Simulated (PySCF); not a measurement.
# Li2 (lithium dimer): BLYP/aug-cc-pVTZ

What is the vertical ionisation energy of Li2 (lithium dimer) at BLYP/aug-cc-pVTZ? Input form: a Python script.

The results are computed with PySCF 2.14.0.

3 further runs of the same task are left out: 3 set aside as unsound or not needed.

## 1. The system as given

Li2 has 2 atoms, charge 0, and is taken as a singlet. SMILES: `[Li][Li]`. Geometry: the measured bond length.

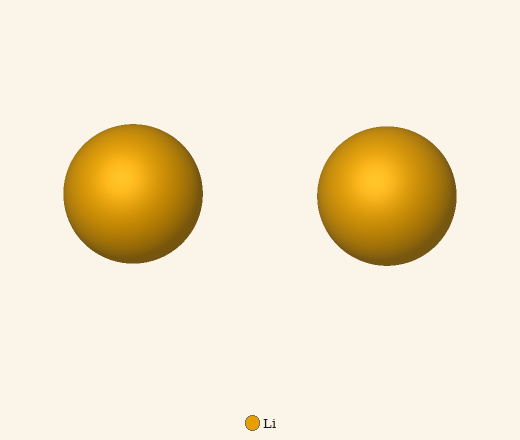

The structure, seen from a chosen angle (lithium amber).

## 2. A single-point energy at BLYP/aug-cc-pVTZ

File job.py:

```python
from pyscf import gto, dft

mol = gto.M(
    atom='Li 0.000000 0.000000 0.000000; Li 0.000000 0.000000 2.672900',
    spin=0,
    basis='aug-cc-pvtz',
    verbose=3,
    max_memory=1860,
)

ks = dft.RKS(mol)
ks.xc = 'blyp'
ks.grids.level = 5
ks.conv_tol = 1e-10
ks.kernel()
if not ks.converged:
    ks = ks.newton().run(ks.mo_coeff, ks.mo_occ)

etot = ks.e_tot
print('Final energy', etot)
```

Command:

```console
OMP_NUM_THREADS=1 python job.py
```

Output:

```text
converged SCF energy = -14.9954281718433
Final energy -14.995428171843269
```

It took 3.9 s on 1 thread of Arm Neoverse V1, shared host; peak memory 0.42 GiB.

## 3. The doublet cation, same level

File calc.py:

```python
from pyscf import gto, dft

mol = gto.Mole()
mol.atom = [
    ('Li', (0.000000, 0.000000, 0.000000)),
    ('Li', (0.000000, 0.000000, 2.672900)),
]
mol.basis = 'aug-cc-pvtz'
mol.max_memory = 1860
mol.verbose = 4
mol.charge = 1
mol.spin = 1
mol.build()

myscf = dft.UKS(mol, xc='blyp')
myscf.conv_tol = 1e-10
myscf.grids.level = 5
myscf.kernel()
if not myscf.converged:
    myscf = myscf.newton().run(myscf.mo_coeff, myscf.mo_occ)

etot = myscf.e_tot
print('Final energy', etot)
```

Command:

```console
OMP_NUM_THREADS=1 python calc.py
```

Output:

```text
PySCF version 2.14.0

[INPUT] num. atoms = 2
[INPUT] num. electrons = 5
[INPUT] charge = 1
[INPUT] spin (= nelec alpha-beta = 2S) = 1
[INPUT] symmetry False subgroup None
[INPUT] Mole.unit = angstrom
[INPUT] Symbol           X                Y                Z      unit          X                Y                Z       unit  Magmom
[INPUT]  1 Li     0.000000000000   0.000000000000   0.000000000000 AA    0.000000000000   0.000000000000   0.000000000000 Bohr   0.0
[INPUT]  2 Li     0.000000000000   0.000000000000   2.672900000000 AA    0.000000000000   0.000000000000   5.051048958350 Bohr   0.0

nuclear repulsion = 1.78180811039695
number of shells = 26
number of NR pGTOs = 118
number of NR cGTOs = 92
basis = aug-cc-pvtz
ecp = {}

******** <class 'pyscf.dft.uks.UKS'> ********
method = UKS
initial guess = minao
damping factor = 0
level_shift factor = 0
DIIS = <class 'pyscf.scf.diis.CDIIS'>
diis_start_cycle = 1
diis_space = 8
diis_damp = 0
SCF conv_tol = 1e-10
SCF conv_tol_grad = None
SCF max_cycles = 50
direct_scf = True
direct_scf_tol = 1e-13
number electrons alpha = 3  beta = 2
XC library pyscf.dft.libxc version 7.0.0
    S. Lehtola, C. Steigemann, M. J.T. Oliveira, and M. A.L. Marques.,  SoftwareX 7, 1–5 (2018)
XC functionals = blyp
    A. D. Becke.,  Phys. Rev. A 38, 3098 (1988)
    C. Lee, W. Yang, and R. G. Parr.,  Phys. Rev. B 37, 785 (1988)
    B. Miehlich, A. Savin, H. Stoll, and H. Preuss.,  Chem. Phys. Lett. 157, 200 (1989)
radial grids:
    Treutler-Ahlrichs [JCP 102, 346 (1995); DOI:10.1063/1.469408] (M4) radial grids

becke partition: Becke, JCP 88, 2547 (1988); DOI:10.1063/1.454033
pruning grids: <function nwchem_prune>
grids dens level: 5
symmetrized grids: False
atomic radii adjust function: <function treutler_atomic_radii_adjust>
small_rho_cutoff = 0
Set gradient conv threshold to 1e-05
tot grids = 83152
init E= -14.9751672869989
[... the frontier-level lines of each cycle are left out ...]


cycle= 1 E= -14.7970741477206  delta_E= 0.178  |g|= 0.0419  |ddm|= 1.32
cycle= 2 E= -14.8033018092342  delta_E= -0.00623  |g|= 0.0128  |ddm|= 0.211
cycle= 3 E= -14.803414412454  delta_E= -0.000113  |g|= 0.000976  |ddm|= 0.0589
cycle= 4 E= -14.8034151362415  delta_E= -7.24e-07  |g|= 0.000147  |ddm|= 0.00707
cycle= 5 E= -14.8034151612693  delta_E= -2.5e-08  |g|= 2.26e-05  |ddm|= 0.000698
cycle= 6 E= -14.8034151619631  delta_E= -6.94e-10  |g|= 8.87e-07  |ddm|= 0.000147
cycle= 7 E= -14.8034151619646  delta_E= -1.47e-12  |g|= 4.26e-08  |ddm|= 3.17e-06
Extra cycle  E= -14.8034151619646  delta_E= 1.78e-14  |g|= 5.14e-09  |ddm|= 1.62e-07
converged SCF energy = -14.8034151619646  <S^2> = 0.75000899  2S+1 = 2.000009
Final energy -14.803415161964594
```

Run time: 6.6 s. Hardware: 1 thread of Arm Neoverse V1, shared host; peak memory 0.43 GiB.

## 4. Outcome

Level: BLYP/aug-cc-pVTZ.

| quantity | value |
| --- | --- |
| singlet Li2: total energy | -14.99543 Eh |
| singlet Li2: dipole moment | 0.00 D |
| singlet Li2: HOMO energy | -3.07 eV |
| singlet Li2: LUMO energy | -1.70 eV |
| singlet Li2: HOMO–LUMO gap | 1.37 eV |
| doublet cation: total energy | -14.80342 Eh |
| doublet cation: HOMO energy (highest over α and β) | -8.73 eV |
| doublet cation: LUMO energy (lowest over α and β) | -6.93 eV |
| doublet cation: ⟨S²⟩ | 0.750 |
| vertical ionisation energy (to the doublet cation) | 5.225 eV |

**Reading.** The vertical ionisation energy comes to 5.22 eV (120 kcal/mol). −ε(HOMO) before ionisation, 3.07 eV, is 2.16 eV below this ionisation energy.
